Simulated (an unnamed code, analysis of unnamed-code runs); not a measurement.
## Where V_S (site 2) puts its levels in the gap of Li9S3N (Pm-3m)

Wanted: the transition levels of a vacancy in Li9S3N (Pm-3m), from a cell of 78 host atoms with 1 S taken out.

Main program and level: unnamed code; place-levels on PBEsol runs: charge-transition levels and formation energies with image-charge correction and potential alignment at the atomic sites.

## Step 1: The structure

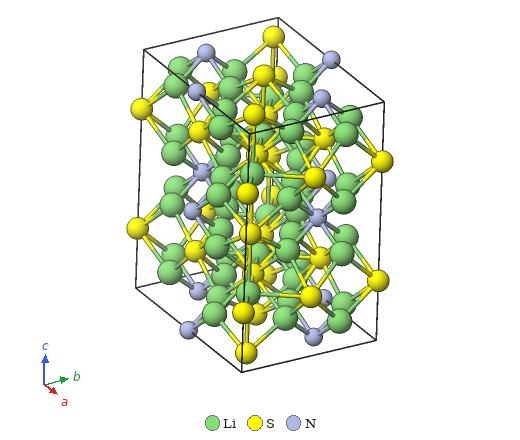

Start, viewed slightly off an axis; lithium green, sulfur yellow, nitrogen light blue. Some periodic images of atoms are drawn too.

The cell holds 77 atoms: 54 Li, 17 S and 6 N. Cell: a = 12.197 Å, b = 7.714 Å, c = 10.909 Å, α = 90.0°, β = 90.0°, γ = 108.4°. It derives from Li9S3N (space group Pm-3m). Nearest the centre at fractional (0.667, 0.833, 0.500): Li3 at 2.48 Å, Li54 at 2.48 Å, Li57 at 2.48 Å, Li9 at 2.48 Å, Li24 at 2.48 Å, Li51 at 2.48 Å, Li44 at 2.48 Å, Li26 at 2.48 Å.

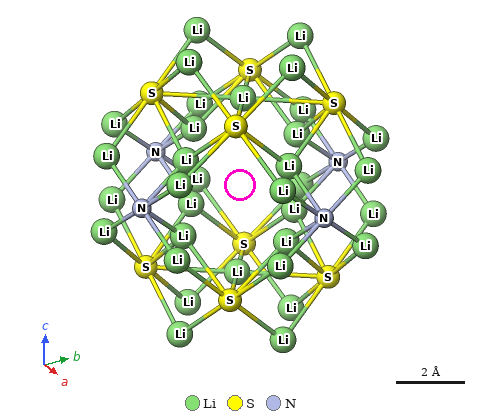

The atoms within 5 Å of the centre. A ring marks the centre wherever it is empty.

Coordinates:

```xyz
77
Lattice="10.9095 5.4547 0.0000 -5.4547 5.4547 0.0000 0.0000 0.0000 10.9095" Properties=species:S:1:pos:R:3 pbc="T T T"
Li   -1.1835    1.1835    4.2713
Li   -1.1835    6.6382    4.2713
Li    4.2713    6.6382    4.2713
Li    1.1835    1.1835    1.1835
Li    1.1835    6.6382    1.1835
Li    6.6382    6.6382    1.1835
Li   -1.1835    4.2713    4.2713
Li    4.2713    4.2713    4.2713
Li    4.2713    9.7260    4.2713
Li   -4.2713    4.2713    1.1835
Li    1.1835    4.2713    1.1835
Li    6.6382    4.2713    1.1835
Li   -1.1835    1.1835    1.1835
Li   -1.1835    6.6382    1.1835
Li    4.2713    6.6382    1.1835
Li   -1.1835    4.2713    1.1835
Li    4.2713    4.2713    1.1835
Li    4.2713    9.7260    1.1835
Li   -2.7274    2.7274    2.7274
Li    2.7274    2.7274    2.7274
Li    2.7274    8.1821    2.7274
Li   -4.2713    4.2713    4.2713
Li    1.1835    4.2713    4.2713
Li    6.6382    4.2713    4.2713
Li    1.1835    1.1835    4.2713
Li    1.1835    6.6382    4.2713
Li    6.6382    6.6382    4.2713
S    -2.7274    2.7274    0.0000
S     2.7274    2.7274    0.0000
S     2.7274    8.1821    0.0000
S     0.0000    2.7274    2.7274
S     5.4547    2.7274    2.7274
S     5.4547    8.1821    2.7274
S    -2.7274    5.4547    2.7274
S     2.7274    5.4547    2.7274
S     8.1821    5.4547    2.7274
N     0.0000    0.0000    0.0000
N     0.0000    5.4547    0.0000
N     5.4547    5.4547    0.0000
Li   -1.1835    1.1835    9.7260
Li   -1.1835    6.6382    9.7260
Li    4.2713    6.6382    9.7260
Li    1.1835    1.1835    6.6382
Li    1.1835    6.6382    6.6382
Li    6.6382    6.6382    6.6382
Li   -1.1835    4.2713    9.7260
Li    4.2713    4.2713    9.7260
Li    4.2713    9.7260    9.7260
Li   -4.2713    4.2713    6.6382
Li    1.1835    4.2713    6.6382
Li    6.6382    4.2713    6.6382
Li   -1.1835    1.1835    6.6382
Li   -1.1835    6.6382    6.6382
Li    4.2713    6.6382    6.6382
Li   -1.1835    4.2713    6.6382
Li    4.2713    4.2713    6.6382
Li    4.2713    9.7260    6.6382
Li   -2.7274    2.7274    8.1821
Li    2.7274    2.7274    8.1821
Li    2.7274    8.1821    8.1821
Li   -4.2713    4.2713    9.7260
Li    1.1835    4.2713    9.7260
Li    6.6382    4.2713    9.7260
Li    1.1835    1.1835    9.7260
Li    1.1835    6.6382    9.7260
Li    6.6382    6.6382    9.7260
S    -2.7274    2.7274    5.4547
S     2.7274    2.7274    5.4547
S     0.0000    2.7274    8.1821
S     5.4547    2.7274    8.1821
S     5.4547    8.1821    8.1821
S    -2.7274    5.4547    8.1821
S     2.7274    5.4547    8.1821
S     8.1821    5.4547    8.1821
N     0.0000    0.0000    5.4547
N     0.0000    5.4547    5.4547
N     5.4547    5.4547    5.4547
```

Known beforehand: the electronic dielectric constant, 4.54, and the static one, 11.18, from a response run on this crystal (DFPT, PBEsol) at that run's own cell.

The cell's shortest repeat is 7.7 Å.

## Step 2: The runs of each charge state

A transition level is the Fermi level at which two charge states cost the same, so each charge needs its own total energy, at its own relaxed structure.

Random displacements of about 0.03 Å break the site symmetry at the start, so that the relaxation can reach a distorted minimum if there is one. Forces are taken at the zone centre alone. The cell holds 1 electron fewer than the neutral one, with a uniform background that keeps it neutral on the whole. The electron count is odd, so at least one spin is unpaired; this run locks the moment at 1 μB.

The sampling was tested on the host first: at the k-points planned (1x1x1 Gamma-centred) its energy lies 0.038 eV an atom from the dense-mesh value, so the final energies take a denser sampling.

One of the inputs; charge, spin and start change from state to state.

Contents of qp1_M1.relax_smeared/input.yaml:

```yaml
crystal:
  lattice:
    - [10.90945604, 5.45472802, 0.0]
    - [-5.45472802, 5.45472802, 0.0]
    - [0.0, 0.0, 5.45472802]
  atoms:
    - { symbol: Li, position: [0.0, 0.21696274, 0.78303726] }
    - { symbol: Li, position: [0.33333333, 0.8836294, 0.78303726] }
    - { symbol: Li, position: [0.66666667, 0.55029607, 0.78303726] }
    - { symbol: Li, position: [0.14464182, 0.07232091, 0.21696274] }
    - { symbol: Li, position: [0.47797516, 0.73898758, 0.21696274] }
    - { symbol: Li, position: [0.81130849, 0.40565425, 0.21696274] }
    - { symbol: Li, position: [0.18869151, 0.59434575, 0.78303726] }
    - { symbol: Li, position: [0.52202484, 0.26101242, 0.78303726] }
    - { symbol: Li, position: [0.85535818, 0.92767909, 0.78303726] }
    - { symbol: Li, position: [0.0, 0.78303726, 0.21696274] }
    - { symbol: Li, position: [0.33333333, 0.44970393, 0.21696274] }
    - { symbol: Li, position: [0.66666667, 0.1163706, 0.21696274] }
    - { symbol: Li, position: [0.0, 0.21696274, 0.21696274] }
    - { symbol: Li, position: [0.33333333, 0.8836294, 0.21696274] }
    - { symbol: Li, position: [0.66666667, 0.55029607, 0.21696274] }
    - { symbol: Li, position: [0.18869151, 0.59434575, 0.21696274] }
    - { symbol: Li, position: [0.52202484, 0.26101242, 0.21696274] }
    - { symbol: Li, position: [0.85535818, 0.92767909, 0.21696274] }
    - { symbol: Li, position: [0.0, 0.5, 0.5] }
    - { symbol: Li, position: [0.33333333, 0.16666667, 0.5] }
    - { symbol: Li, position: [0.66666667, 0.83333333, 0.5] }
    - { symbol: Li, position: [0.0, 0.78303726, 0.78303726] }
    - { symbol: Li, position: [0.33333333, 0.44970393, 0.78303726] }
    - { symbol: Li, position: [0.66666667, 0.1163706, 0.78303726] }
    - { symbol: Li, position: [0.14464182, 0.07232091, 0.78303726] }
    - { symbol: Li, position: [0.47797516, 0.73898758, 0.78303726] }
    - { symbol: Li, position: [0.81130849, 0.40565425, 0.78303726] }
    - { symbol: S, position: [0.0, 0.5, 0.0] }
    - { symbol: S, position: [0.33333333, 0.16666667, 0.0] }
    - { symbol: S, position: [0.66666667, 0.83333333, 0.0] }
    - { symbol: S, position: [0.16666667, 0.33333333, 0.5] }
    - { symbol: S, position: [0.5, 0.0, 0.5] }
    - { symbol: S, position: [0.83333333, 0.66666667, 0.5] }
    - { symbol: S, position: [0.16666667, 0.83333333, 0.5] }
    - { symbol: S, position: [0.5, 0.5, 0.5] }
    - { symbol: S, position: [0.83333333, 0.16666667, 0.5] }
    - { symbol: "N", position: [0.0, 0.0, 0.0] }
    - { symbol: "N", position: [0.33333333, 0.66666667, 0.0] }
    - { symbol: "N", position: [0.66666667, 0.33333333, 0.0] }
  supercell: [1, 1, 2]
  defects: [{ vacancy: 68 }]
total_charge: 1
basis:
  ecutwfc: 420
  xc_grid: 2
hamiltonian:
  xc: pbesol
kpoints:
  mp_grid: { grid: [1, 1, 1] }
magnetization:
  spin_polarized: true
  initial_magnetization: 1
  spin_locking: { lock_magnetization: hard }
scf:
  occupations: { method: fermi_dirac, width: 0.01 }
  max_iter: 80
output:
  forces: true
  charged_corrections: { epsilon: 4.54, static_epsilon: 11.18 }
relax:
  f_tol: 0.01
  max_steps: 80
  random_displacement: { amplitude: 0.03, seed: 7 }
checkpoint:
  write: "../qp1_M1.relax_smeared.run"
  compress: false
  write_wavefunctions: true
  write_every: 100000
```

On the command line:

```console
$ dft run input.yaml --threads 4 --pin off --max-ram 7536MiB --backend cpu --events-out ev --progress --plain --runs-dir out
```

Defect states can disperse in a cell of this size, so the energy is taken again at a 2×2×2 shifted mesh, on the relaxed structure.

The run of this state that the levels use, under PBEsol:

Contents of qp1_M1.point/input.yaml:

```yaml
crystal:
  checkpoint: "../qp1_M1.relax_smeared.run"
  host: checkpoint
total_charge: 1
basis:
  ecutwfc: 420
  xc_grid: 2
hamiltonian:
  xc: pbesol
kpoints:
  mp_grid: { grid: [2, 2, 2], shift: [0.5, 0.5, 0.5] }
magnetization:
  spin_polarized: true
  initial_magnetization: 1
  spin_locking: { lock_magnetization: hard }
scf:
  occupations: { method: fermi_dirac, width: 0.01 }
  max_iter: 80
output:
  forces: true
  eigenvalues: true
  charged_corrections:
    epsilon: 4.54
    static_epsilon: 11.18
    defect_position: [0.666667, 0.833333, 0.5]
  eigenstates: { localisation: true }
  populations: true
  efg: {}
  band_densities: [{ bands: [v1, v1] }, { bands: [c1, c1] }]
  write_density: true
  write_potential: true
  volumetric_format: npy
  elf: true
checkpoint:
  read: "../qp1_M1.relax_smeared.run"
  write: "../qp1_M1.point.run"
  compress: false
  write_wavefunctions: false
  write_every: 100000
```

Relaxations under PBEsol at the zone centre alone; times on 4 threads of Intel Xeon Platinum 8488C (Sapphire Rapids), shared host:

```
charge  moment (μB)  occupations    outcome  steps  largest displacement against the far atoms (Å)  time
    +1            1  fermi-dirac  converged      6                                            0.18  47 s
     0            0  fermi-dirac  converged      6                                            0.14  21 s
```

Single points under PBEsol at a 2×2×2 shifted mesh; times on 4 threads of Intel Xeon Platinum 8488C (Sapphire Rapids), shared host:

```
charge  moment (μB)  occupations    outcome     time
    +1            1  fermi-dirac  converged  1.9 min
     0            0  fermi-dirac  converged     44 s
```

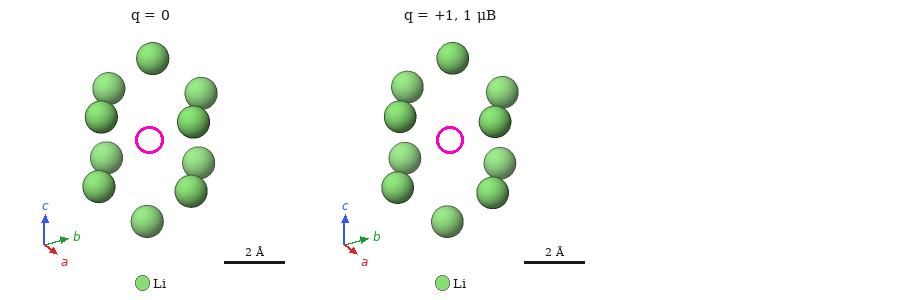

The structures near the centre after relaxation with PBEsol, by charge. A ring marks the centre wherever it is empty. Bonds to atoms that aren't drawn are left out.

Distances (Å) from the ideal centre to the nearest atoms after relaxation with PBEsol:

| charge | moment (μB) | 1. | 2. | 3. | 4. | 5. | 6. |
| --- | --- | --- | --- | --- | --- | --- | --- |
| 0 | 0 | Li 2.49 | Li 2.49 | Li 2.49 | Li 2.49 | Li 2.51 | Li 2.51 |
| +1 | 1 | Li 2.60 | Li 2.61 | Li 2.61 | Li 2.61 | Li 2.61 | Li 2.61 |

## Step 3: Levels against the band edges, PBEsol

A charged cell interacts with its images and the background, and its potential has another zero than the host's. place-levels removes the first by a point-charge model, screened by the static dielectric constant since the ions have relaxed around the charge, and the second by comparing potentials at atoms far from the defect.

The host is a run of the defect-free crystal in the same cutoffs, grids and k-points, so that basis and sampling errors cancel in part in the differences. Its band edges come from a run of the primitive cell that searches the zone for them. Chemical potentials are energies per atom of S (S12 rings, Pnnm, not the stable S8 form), run with the same functional and cutoff.

Contents of levels.point.yaml:

```yaml
host:
  run: host.point.run
  levels_from: { run: edges.point.run }
states: [qp1_M1.point.run, q0.point.run]
geometry_from:
  qp1_M1.point.run: qp1_M1.relax_smeared.run
  q0.point.run: q0.relax_smeared.run
  host.point.run: host.relax.run
chemical_potentials:
  S:
    energy: -884.879081
    dataset: "<sha256 of the dataset>"
epsilon: 4.54
static_epsilon: 11.18
vertical:
  - { from: qp1_M1.point.run, to: qp1_M1.point_neutral.run }
```

On the command line:

```console
$ dft place-levels levels.point.yaml -- --threads 4 --pin off --max-ram 7536MiB
```

Numbers of over 12 decimals in the logs are rounded to 6 here.

What it wrote:

```text
(+1/0) 1.288 eV above the valence edge, 1.066 eV under the conduction edge
formation energy of charge +1: +3.362 eV with the Fermi level at the valence edge
formation energy of charge 0: +4.650 eV with the Fermi level at the valence edge
vertical +1 to 0: no energy, since no alignment is typed
  the change from vertical[0].from (qp1_M1.point.run) to vertical[0].to (qp1_M1.point_neutral.run): by its potential at epsilon 4.54 it stands at 0.667 0.833 0.500, with an rms radius of about 2.2 Å (1.3 1.2 1.4 Å across the planes of the cell's vectors); [...]
  edges by pbesol of host.levels_from (edges.point.run), its mesh sampled to repeats of 27.27 Å (the valence edge +0.073 eV and the conduction edge -0.575 eV from those of the host's own run), gap 2.355 eV; the host is sampled to repeats of 24.39 Å
  the defect's cells are sampled to repeats of 24.39 Å, like sampling
  charge +1: -28359.5133 eV with its correction of -0.051 eV, at epsilon 11.18, aligned at sites: -0.2257 eV, mean over 67 atomic sites at or beyond 3.86 Å from the defect at [0.6667, 0.8333, 0.5000], with -0.006278 for the charge's moments and without [...]
  charge 0: +0.000 eV for its dipole among its images, +0.000 omitted
  of states[0] (qp1_M1.point.run): its sublattices stand up to 0.0116 Å off the host's, which by the two runs' forces adds about +0.01 eV to its energy against the host's, and moves the band edges: relax the crystal first, and build the cells on it
  of vertical[0].from (qp1_M1.point.run): its sublattices stand up to 0.0116 Å off the host's, which by the two runs' forces adds about +0.01 eV to its energy against the host's, and moves the band edges: relax the crystal first, and build the cells on it
```

Elapsed: 0.29 s, on 4 threads of Intel Xeon Platinum 8488C (Sapphire Rapids), shared host.

Levels between the charges placed, in eV above the valence top:

```csv
,gap (eV),(+1/0)
PBEsol,2.35,1.29
```

Corrections by state:

| charge | moment (μB) | image terms and alignment (eV) | band filling (eV) | ε used | over the lowest of its charge, as the program ranks them, band filling apart (eV) |
| --- | --- | --- | --- | --- | --- |
| +1 | 1.0 | -0.051 | - | 11.18 | 0.000 |
| 0 | 0.0 | 0.000 | - | - | 0.000 |

The charged structures listed were also run neutral, and place-levels reads from each pair, by the potential or the spins, how wide the charge is by which they differ; that can be the carrier of either run.

```csv
charge,rms radius (Å),spread where it is widest against the cell (Å),wide from (Å),reading
+1,2.2,1.15,1.27,narrow
```

The neutral runs of these pairs need not share the spin of the lowest neutral state, and very wide values only mean spread over the cell.

From the program's caveats on the states, each cut to its opening words:

- charge +1 (1 μB): its sublattices stand up to 0.0116 Å off the host's, which by the two runs' forces adds about +0.01 eV to its energy against the host's, and moves the band [...]

Chemical potentials of the elements' reference phases, run alike. Formation energy by charge state (elemental references; gap 2.35 eV):

```csv
charge,at valence top (eV),at conduction bottom (eV),correction included (eV)
+1,3.36,5.72,-0.05
0,4.65,4.65,0.00
```

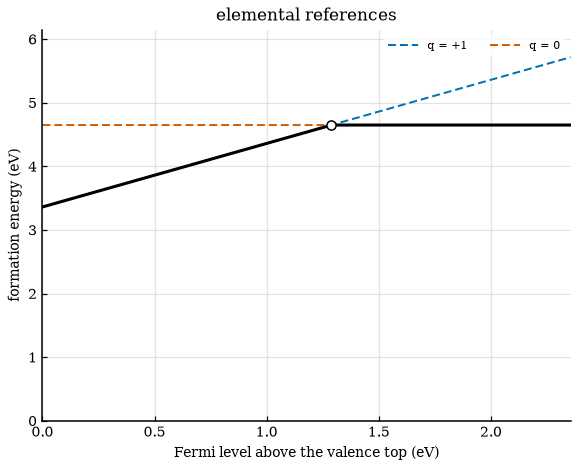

Formation energy against Fermi level; the thick line follows the lowest charge state and circles mark the transition levels.

## Step 4: The same at the relaxations' own k-points

The relaxations' own energies give the levels at their sampling, for comparison.

Contents of levels.relax_mesh.yaml:

```yaml
host:
  run: host.relax.run
  levels_from: { run: edges.relax.run }
states: [qp1_M1.relax_smeared.run, q0.relax_smeared.run]
chemical_potentials:
  S:
    energy: -884.879081
    dataset: "<sha256 of the dataset>"
```

On the command line:

```console
$ dft place-levels levels.relax_mesh.yaml -- --threads 4 --pin off --max-ram 7536MiB
```

What it wrote:

```text
(+1/0) 1.094 eV above the valence edge, 1.260 eV under the conduction edge
formation energy of charge +1: +2.987 eV with the Fermi level at the valence edge
formation energy of charge 0: +4.082 eV with the Fermi level at the valence edge
  edges by pbesol of host.levels_from (edges.relax.run), its mesh sampled to repeats of 27.27 Å (the valence edge -0.069 eV and the conduction edge -0.010 eV from those of the host's own run), gap 2.355 eV; the host is sampled to repeats of 7.71 Å
[... the lines on each state left out ...]
```

It took 0.13 s on 4 threads.

Levels between neighbouring charges, in eV above the valence top:

|  | gap (eV) | (+1/0) |
| --- | --- | --- |
| the zone centre alone | 2.35 | 1.09 |
| a 2×2×2 shifted mesh | 2.35 | 1.29 |

Going from the zone centre alone to a 2×2×2 shifted mesh moves the levels that carry no band-filling term by up to 0.19 eV and formation energies against the elements by up to 0.57 eV.

## Step 5: Results

```yaml
gap_of_the_host: 2.35 eV (PBEsol)
level_plus_1_over_0: 1.29 eV above the valence top
lowest_of_the_charges_placed_just_above_the_valence_top_0p02_ev: +1
lowest_of_the_charges_placed_just_below_the_conduction_bottom_0p02_ev: 0
lowest_formation_energy_at_mid_gap_of_the_charges_run_elemental_references: 4.54 eV
```

**Reading.** Of the charges placed (0 and +1), the lowest changes at 1.29 eV (+1/0) above the valence top, in a gap of 2.35 eV. Charges above +1 and below 0 were not placed, so these runs say nothing of levels that involve them. States placed: +1 at 1 μB; 0 at 0 μB. Other spin states or structures, where not listed, weren't placed. Going from the zone centre alone to a 2×2×2 shifted mesh moves the levels that carry no band-filling term by up to 0.19 eV and formation energies against the elements by up to 0.57 eV. Limits: the images are only 7.7 Å apart; PBEsol makes the gap too small and tends to spread out bound carriers; where a gas molecule sets a chemical potential or the host's formation energy, its binding is uncorrected; force components of up to 0.10 eV/Å remain in a run at the final settings.

[Logs are printed without paths, hosts, clocks, repeated set-up lines and the standing remarks that a program may print on its own settings, such as how far it seeks lower states.]

[Hosts, paths, dates, database ids (printed as entryN), source tags and the programs' standing remarks are cut or masked in the printed files.]

[Where a table of states has a column of steps, it counts the stored structures, which are thinned; the runs took as many ionic steps or more.]

[A defect's name tells the site on which it was built; relaxed atoms can leave that site.]

[For some hosts the program warned that the k-mesh of the response run may be too coarse for force constants and the static dielectric constant; such warnings are not shown here.]
